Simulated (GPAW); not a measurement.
# Optical response of SnS2 (Berndtite-2T)

Aim: the dielectric function of SnS2 (Berndtite-2T), and the optical constants that follow from it. The cell comes from an older database entry, whose edges can differ from later determinations, mostly by under a per cent.

Method: DFT, PBE, plane-wave PAW (GPAW data sets), scalar-relativistic, RPA, optical limit, in GPAW 26.7.0.

The database entry behind the starting cell differs from later determinations by our own check (c about 0.5 % short), so it need not match the best structure at ambient conditions.

**1. Starting point**

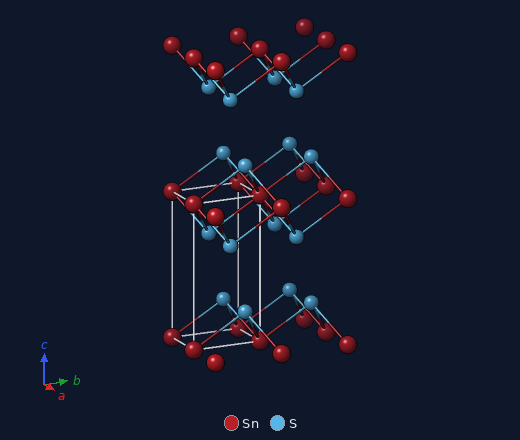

The cell as given, slightly off an axis (tin red, sulfur blue). 2×2×2 cells are drawn. Bonds to atoms that aren't drawn are left out. Some periodic images of atoms are drawn too.

Coordinates:

```
Sn S
1.0
     3.63900    0.00000    0.00000
    -1.81950    3.15147    0.00000
     0.00000    0.00000    5.86800
Sn S
1 2
Cartesian
  0.0000 0.0000 0.0000
  1.8195 1.0505 4.4010
  0.0000 2.1010 1.4670
```

**2. Ground state**

First the ground state: is it a metal or has it a gap?

This step: DFT, PBE, plane-wave PAW (GPAW data sets), scalar-relativistic, ground state (GPAW 26.7.0).

gs.py

```python
from ase import Atoms
from ase.dft.bandgap import bandgap
from gpaw import GPAW, PW, FermiDirac

atoms = Atoms(['Sn', 'S', 'S'],
              cell=[[3.639000000016, 0.000000000000, 0.000000000000],
                    [-1.819500000008, 3.151466444386, 0.000000000000],
                    [0.000000000000, 0.000000000000, 5.868000000000]],
              scaled_positions=[[0.000000000000, 0.000000000000, 0.000000000000],
                                [0.666666666667, 0.333333333333, 0.750000000000],
                                [0.333333333333, 0.666666666667, 0.250000000000]],
              pbc=[True, True, True])
atoms.calc = GPAW(mode=PW(500), xc='PBE', kpts={'size': (7, 7, 4), 'gamma': True},
                  occupations=FermiDirac(0.05), maxiter=150, txt='gs.txt')
print('energy (eV)', atoms.get_potential_energy())
print('Fermi level (eV)', atoms.calc.get_fermi_level())
print('valence electrons', atoms.calc.get_number_of_electrons())
print('gap (eV)', bandgap(atoms.calc, output=None)[0])
print('direct gap (eV)', bandgap(atoms.calc, direct=True, output=None)[0])
atoms.calc.write('gs.gpw')
```

Launch:

```console
$ OMP_NUM_THREADS=1 python gs.py
```

Numbers of over 12 decimals in the logs are rounded to 6 here.

What it wrote:

```text
__  _  _
 | _ |_)|_||  |
 |__||  | ||/\| - 26.7.0

Versions:
  Python: 3.12.14
  ASE:    3.29.0
  Numpy:  2.5.5
  Scipy:  1.18.1
  Libxc:  7.0.0

Input parameters:
  mode=PW(ecut=500.0),
  kpts=MonkhorstPack(size=(7, 7, 4), gamma=True),
  maxiter=150,
  occupations=Occupations(name='fermi-dirac', width=0.05, fixmagmom=False),
  xc=XC(name='PBE')

Diagonalizing LCAO Hamiltonian
Converting LCAO to pw mode

            S

         S

       Sn

Atoms  # Å, Bohr magnetons
|   | symbol |         x |        y |        z |    initial magnetic moments |
| 0 |     Sn |  0.000000 | 0.000000 | 0.000000 | ( 0.0000,  0.0000,  0.0000) |
| 1 |      S |  1.819500 | 1.050489 | 4.401000 | ( 0.0000,  0.0000,  0.0000) |
| 2 |      S | -0.000000 | 2.100978 | 1.467000 | ( 0.0000,  0.0000,  0.0000) |

Unit cell  # Å
| periodic |         x |        y |        z |  lengths |     angles |
|      yes |  3.639000 | 0.000000 | 0.000000 | 3.639000 |  90.000000 |
|      yes | -1.819500 | 3.151466 | 0.000000 | 3.639000 |  90.000000 |
|      yes |  0.000000 | 0.000000 | 5.868000 | 5.868000 | 120.000000 |

Number of symmetries: 12
Symmetry operations  # r_c * U_cc + t_c -> r_c
|    | kind |            matrix            |
|  0 |  σ   |  1, 1, 0,  0,-1, 0,  0, 0, 1 |
|  1 |  S6  |  1, 1, 0, -1, 0, 0,  0, 0,-1 |
|  2 |  E   |  1, 0, 0,  0, 1, 0,  0, 0, 1 |
|  3 |  C2  |  1, 0, 0, -1,-1, 0,  0, 0,-1 |
|  4 |  C2  |  0, 1, 0,  1, 0, 0,  0, 0,-1 |
|  5 |  C3  |  0, 1, 0, -1,-1, 0,  0, 0, 1 |
|  6 |  S6  |  0,-1, 0,  1, 1, 0,  0, 0,-1 |
|  7 |  σ   |  0,-1, 0, -1, 0, 0,  0, 0, 1 |
|  8 |  σ   | -1, 0, 0,  1, 1, 0,  0, 0, 1 |
|  9 |  i   | -1, 0, 0,  0,-1, 0,  0, 0,-1 |
| 10 |  C3  | -1,-1, 0,  1, 0, 0,  0, 0, 1 |
| 11 |  C2  | -1,-1, 0,  0, 1, 0,  0, 0,-1 |

BZ-sampling:
  Number of BZ points: 196
  Number of IBZ points: 28

  Monkhorst-Pack size: [7, 7, 4]
  Monkhorst-Pack shift: [0.0, 0.0, 0.125]

K-points  # in reciprocal-cell coordinates
|     |                                coordinates |     weight |
|   0 | (  0.00000000,   0.00000000,   0.00000000) | 0.00510204 |
|   1 | (  0.00000000,   0.00000000,   0.25000000) | 0.01020408 |
|   2 | (  0.00000000,   0.00000000,   0.50000000) | 0.00510204 |
|   3 | (  0.14285714,   0.00000000,  -0.25000000) | 0.03061224 |
|   4 | (  0.14285714,   0.00000000,   0.00000000) | 0.03061224 |
|   5 | (  0.14285714,   0.00000000,   0.25000000) | 0.03061224 |
|   6 | (  0.14285714,   0.00000000,   0.50000000) | 0.03061224 |
|   7 | (  0.28571429,  -0.14285714,   0.00000000) | 0.03061224 |
|   8 | (  0.28571429,  -0.14285714,   0.25000000) | 0.06122449 |
|   9 | (  0.28571429,  -0.14285714,   0.50000000) | 0.03061224 |
| ... |                                            |            |
|  27 | (  0.42857143,   0.42857143,   0.50000000) | 0.03061224 |

Plane wave coefficients: 1737
Cutoff: 500.0 eV

Spin-components: 1 (collinear spins)
Bands:           17
Projectors:      16
Spin-degeneracy: 2
Datatype:        complex128

Parallelization:
  kpt:    1
  domain: 1
  band:   1

Density:
  Valence electrons: 26.0
  Components: 1
  Grid points: [20 20 32]
  Charge: 0.0  # |e|

Potential:
  Grid points: [20 20 32]

species:
  Sn:
    name:    Tin
    id:
    Z:       50.0
    valence: 14
    core:    36
    charge:  0.0  # [|e|]
    compensation charges:
      type: gauss
      rc: 0.38  # [Å]
      lmax: 2
    cutoffs:
      filter: 2.23  # [Å]
      core: 2.35  # [Å]
    projectors
    | kind |    occ | energy [eV] | rcut [Å] |
    |   5s |  2.000 |     -10.538 |    1.201 |
    |   5p |  2.000 |      -3.696 |    1.270 |
    |   4d | 10.000 |     -25.845 |    1.185 |
    |    s |        |      16.674 |    1.201 |
    |    p |        |      23.515 |    1.270 |
    |    d |        |       1.367 |    1.185 |

    Using partial waves for Sn as LCAO basis

  S:
    name:    Sulfur
    id:
    Z:       16.0
    valence: 6
    core:    10
    charge:  0.0  # [|e|]
    compensation charges:
      type: gauss
      rc: 0.24  # [Å]
      lmax: 2
    cutoffs:
      filter: 1.77  # [Å]
      core: 1.66  # [Å]
    projectors
    | kind |    occ | energy [eV] | rcut [Å] |
    |   3s |  2.000 |     -17.254 |    0.974 |
    |   3p |  4.000 |      -7.008 |    0.979 |
    |    s |        |       9.957 |    0.974 |
    |    p |        |      20.203 |    0.979 |
    |    d |        |       0.000 |    0.900 |

    Using partial waves for S as LCAO basis

Reference energy: -189725.933102  # eV

eigensolver:
  PPCG
  Converge bands: occupied
  niter=2

density mixing:
  MSR1-Mixer
  Pratt-step length: 0.05
  Maximum mixing coefficient: 0.75
  Old densities: 10
  SVD Regularization: 0.005
  Good broyden scale: 1.0
  Trust region scale: 1.0
  Backstep threshold: 4.0
  History deletion threshold: 6.0
  Fourier metric: weight=20.0, sigma=0.015

occupation numbers:
  Fermi-Dirac:
    width: 0.0500  # eV

poisson solver:
  ecut: 4000.0  # eV

xc functional:
  name: PBE with 2 nearest neighbor stencil

convergence criteria:
- Maximum [total energy] change in last 3 cyles: 0.0005 eV / valence electron
- Maximum integral of absolute [dens]ity change: 0.0001 electrons / valence electron
- Maximum integral of absolute [eigenst]ate change: 4e-08 eV^2 / valence electron
maximum number of iterations: 150

SCF iterations
|iter     |      energy | eigst |  dens |
|iter:   1||  -13.763807 | +0.22 |       |
|iter:   2||  -13.680504 | -1.50 | -1.14 |
|iter:   3||  -13.359421 | -1.48 | -1.18 |
|iter:   4||  -13.326187 | -2.06 | -1.60 |
|iter:   5||  -13.326054 | -3.59 | -1.95 |
|iter:   6||  -13.325802c| -3.72 | -2.35 |
|iter:   7||  -13.325811c| -5.36 | -3.33 |
|iter:   8||  -13.325813c| -6.52 | -3.90 |
|iter:   9||  -13.325814c| -7.50c| -4.46c|

Converged in 9 steps
SCF loop duration: 15.997 s (1.777 s/step)
Energy contributions relative to reference atoms: (reference = -189725.933102)

Energy contributions:
  Kinetic:          24.300416
  Coulomb:         -21.892909
  Zero:              0.053233
  External:          0.000000
  Xc:              -15.786554
  Entropy:          -0.000000
  Spinorbit:         0.000000
  ----------------------------
  Free energy:     -13.325814
  Extrapolated:    -13.325814

dipole moment: (-6.043604, -10.467828, -19.490995)  # |e|*Ang

Fermi level: 5.522
Eigenvalues  # (at kpt = [0.000, 0.000, 0.000])
| band index |      eig [eV] | occ [0-2] |
|          0 |       -16.175 |     2.000 |
|        ... |               |           |
|          5 |        -9.092 |     2.000 |
|          6 |        -7.007 |     2.000 |
|          7 |        -0.871 |     2.000 |
|          8 |         4.124 |     2.000 |
|          9 |         4.124 |     2.000 |
|         10 |         4.408 |     2.000 |
|         11 |         4.408 |     2.000 |
|         12 |         4.785 |     2.000 |
|         13 |         6.765 |     0.000 |
|         14 |         8.427 |     0.000 |
|         15 |        10.215 |     0.000 |
|         16 |        10.215 |     0.000 |

Gap: 1.469 eV
Transition (v -> c):
  (s=0, k=0, n=12, [0.00, 0.00, 0.00]) -> (s=0, k=18, n=13, [0.43, 0.00, -0.25])
Direct/indirect transitions are different
Direct gap: 1.939 eV
Transition at: (s=0, k=18, n=12, [0.43, 0.00, -0.25])

--- standard output ---
energy (eV) -13.325814
Fermi level (eV) 5.521702
valence electrons 26.0
gap (eV) 1.468635
direct gap (eV) 1.939460
```

Run time: 18 s. Hardware: 1 thread of Arm Neoverse N1, shared host; peak memory 0.16 GiB.

This step gave:

```
energy                 : -13.33 eV
Fermi energy           : 5.522 eV
gap on the k-mesh      : 1.469 eV
direct gap on the mesh : 1.939 eV
electrons              : 26
```

There is a gap, 1.47 eV on this mesh (points off the mesh can give less), so no carriers' term is needed.

**3. Bands for the response**

The response needs many more empty bands than the density does.

This step: DFT, PBE, plane-wave PAW (GPAW data sets), scalar-relativistic, bands at fixed density (GPAW 26.7.0).

nscf.py

```python
from ase.dft.bandgap import bandgap
from gpaw import GPAW, FermiDirac

calc = GPAW('gs.gpw').fixed_density(kpts={'size': (10, 10, 6), 'gamma': True}, nbands=52, convergence={'bands': 46},
                                    occupations=FermiDirac(0.001), txt='nscf.txt')
print('gap (eV)', bandgap(calc, output=None)[0])
print('direct gap (eV)', bandgap(calc, direct=True, output=None)[0])
print('top band over the Fermi level (eV)', min(calc.get_eigenvalues(kpt=k)[45] for k in range(len(calc.get_ibz_k_points()))) - calc.get_fermi_level())
calc.write('full.gpw', mode='all')
```

Launch:

```console
$ OMP_NUM_THREADS=1 python nscf.py
```

What it wrote:

```text
Diagonalizing LCAO Hamiltonian
Converting LCAO to pw mode
convergence criteria:
- Maximum integral of absolute [eigenst]ate change: 4e-08 eV^2 / valence electron
maximum number of iterations: 150

SCF iterations
|iter     |      energy | eigst |  dens |
|iter:   1||             | +3.62 |       |
|iter:   2||             | +2.30 |       |
|iter:   3||             | +1.35 |       |
|iter:   4||             | +0.24 |       |
|iter:   5||             | -0.74 |       |
|iter:   6||             | -1.70 |       |
|iter:   7||             | -2.54 |       |
|iter:   8||             | -3.50 |       |
|iter:   9||             | -4.32 |       |
|iter:  10||             | -5.26 |       |
|iter:  11||             | -6.07 |       |
|iter:  12||             | -6.92 |       |
|iter:  13||             | -7.39 |       |
|iter:  14||             | -7.86c|       |
SCF steps: 14
  __  _  _
 | _ |_)|_||  |
 |__||  | ||/\| - 26.7.0

Versions:
  Python: 3.12.14
  ASE:    3.29.0
  Numpy:  2.5.5
  Scipy:  1.18.1
  Libxc:  7.0.0

Input parameters:
  mode=PW(ecut=500.0),
  convergence={'bands': 46},
  gpts=array([20, 20, 32]),
  kpts=MonkhorstPack(size=(10, 10, 6), gamma=True),
  maxiter=150,
  nbands=52,
  occupations=Occupations(name='fermi-dirac', width=0.001, fixmagmom=False),
  parallel={},
  xc=XC(name='PBE')

--- standard output ---
gap (eV) 1.444209
direct gap (eV) 1.971524
top band over the Fermi level (eV) 28.245418
```

It took 3.1 min on 1 thread; peak memory 0.28 GiB.

This step gave:

```
gap on the k-mesh      : 1.444 eV
direct gap on the mesh : 1.972 eV
```

**4. Dielectric function, RPA**

Local fields let the induced charge screen the field inside the cell, which as a rule lowers ε, most along directions where the density is uneven.

This step: DFT, PBE, plane-wave PAW (GPAW data sets), scalar-relativistic, RPA, optical limit (GPAW 26.7.0).

df.py

```python
from gpaw.response.df import DielectricFunction

df = DielectricFunction('full.gpw', frequencies={'type': 'nonlinear', 'domega0': 0.03, 'omega2': 8},
                        ecut=60,
                        eta=0.1,
                        nbands=46,
                        txt='df.txt')
for direction in ['x', 'z']:
    df.get_dielectric_function(xc='RPA', direction=direction, filename=f'df_{direction}.csv')
```

Launch:

```console
$ OMP_NUM_THREADS=1 python df.py
```

What it wrote:

```text
Using integrator: PointIntegrator
NonLinearFrequencyDescriptor(from 0.000 to 52.232 eV, 471 points)
Nonperiodic BCs:  [False False False]
Using integrator: PointIntegrator
NonLinearFrequencyDescriptor(from 0.000 to 52.232 eV, 471 points)
Nonperiodic BCs:  [False False False]

Calculating chi0 body with:
    Ground state adapter containing:
    Number of spins: 1
    Number of kpoints: 600
    Number of irreducible kpoints: 72
    Number of completely occupied states: 13
    Number of partially occupied states: 13

    Linear response parametrization:
    q_c: [0.0, 0.0, 0.0]
    Number of frequency points: 471
    Planewave cutoff: 60.0
    Number of bands: 46
    Number of planewaves: 67
    Broadening (eta): 0.1

Integrating chi0 body.

Symmetries of q_c:
    Direct symmetries (Uq -> q): 12
    Indirect symmetries (TUq -> q): 0
In total 12 allowed symmetries.

72 groups of equivalent kpoints. 88.0% reduction.

Integral kind: spectral function

Calculating chi0 optical extensions with:
    Ground state adapter containing:
    Number of spins: 1
    Number of kpoints: 600
    Number of irreducible kpoints: 72
    Number of completely occupied states: 13
    Number of partially occupied states: 13

    Linear response parametrization:
    Number of frequency points: 471
    Planewave cutoff: 60.0
    Number of bands: 46
    Number of planewaves: 67
    Broadening (eta): 0.1
Integrating chi0 head and wings.

Symmetries of q_c:
    Direct symmetries (Uq -> q): 12
    Indirect symmetries (TUq -> q): 0
In total 12 allowed symmetries.

72 groups of equivalent kpoints. 88.0% reduction.

Integral kind: spectral function wings
```

Run time: 30 s. Hardware: 1 thread; peak memory 0.33 GiB.

This step gave:

```
electronic dielectric constant ε∞, mean over x, y and z (by symmetry where fewer were run) : 7.226
main peak of Im epsilon, first axis                                                        : 4.944 eV
```

Some rows of df_x.csv (energy; Re and Im without local fields; Re and Im with them):

```text
0.000000, 8.967269, 0.000000, 7.942022, 0.000000
0.555532, 9.094403, 0.047181, 8.051928, 0.040832
1.143969, 9.560605, 0.119025, 8.456950, 0.103922
1.768324, 10.810031, 0.380905, 9.567022, 0.349494
2.431988, 12.464685, 2.341303, 10.845745, 2.147192
3.138794, 11.412905, 4.781226, 9.624031, 4.126156
3.893091, 14.792063, 12.939143, 12.879113, 10.060723
4.699832, 8.372342, 11.588237, 7.303595, 9.388841
5.564682, 1.875021, 15.102141, 2.342652, 12.434285
6.494155, -4.282112, 9.759293, -1.562704, 8.846616
7.495775, -2.875681, 4.599651, -2.740078, 4.874365
8.578281, -0.121648, 4.461949, -0.650403, 2.976095
9.751884, -2.594560, 3.230023, -1.673415, 2.997488
11.028587, -1.679316, 1.890812, -1.145299, 1.736433
12.422601, -1.221726, 1.137477, -0.865713, 1.127637
13.950874, -0.933300, 0.931856, -0.380774, 0.931201
15.633783, -0.498615, 0.435649, -0.297182, 0.615401
17.496047, -0.172148, 0.311134, -0.019431, 0.417147
19.567954, 0.100226, 0.186417, 0.255218, 0.345337
```

The Im ε has structure finer than the step of the table below, so its rows give means over 1 eV, whole bins alone (the curve runs from 0 to 21.9 eV). Peaks (eV: height): E ∥ x 4.1: 11.5, 4.9: 14.1, 5.8: 12.9, 6.4: 8.91; E ∥ z 2.4: 6.22, 6.0: 6.05, 6.5: 5.06, 10.1: 6.44, 11.8: 4.18.

Values under the direct gap are tails of Lorentzian lines. Table of Im ε by photon energy; means over each step:

| photon energy (eV) | E ∥ x | E ∥ z |
| --- | --- | --- |
| 1 | 0.0919 | 0.0991 |
| 2 | 1.03 | 2.50 |
| 3 | 3.64 | 3.73 |
| 4 | 9.32 | 1.17 |
| 5 | 11.4 | 2.12 |
| 6 | 10.1 | 5.08 |
| 7 | 6.54 | 4.55 |
| 8 | 3.71 | 3.75 |
| 9 | 3.53 | 4.21 |
| 10 | 2.72 | 5.89 |
| 11 | 1.86 | 4.25 |
| 12 | 1.36 | 3.44 |
| 13 | 1.07 | 2.12 |
| 14 | 0.958 | 1.28 |
| 15 | 0.817 | 0.864 |
| 16 | 0.603 | 0.725 |
| 17 | 0.492 | 0.637 |
| 18 | 0.378 | 0.496 |
| 19 | 0.365 | 0.350 |
| 20 | 0.385 | 0.299 |
| 21 | 0.308 | 0.223 |

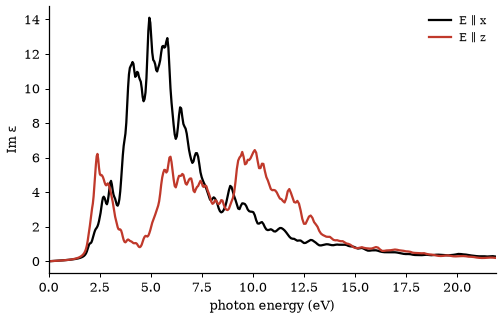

Im ε, plotted against photon energy.

(Part 1 of 2 ends here.)

[Machine, clock and banner lines and Python warnings are left out of the logs.]

[Logs are printed without paths, hosts, clocks, repeated set-up lines and the standing remarks that a program may print on its own settings, such as how far it seeks lower states.]

[Hosts, paths, dates, database ids (printed as entryN), source tags and the programs' standing remarks are cut or masked in the printed files.]
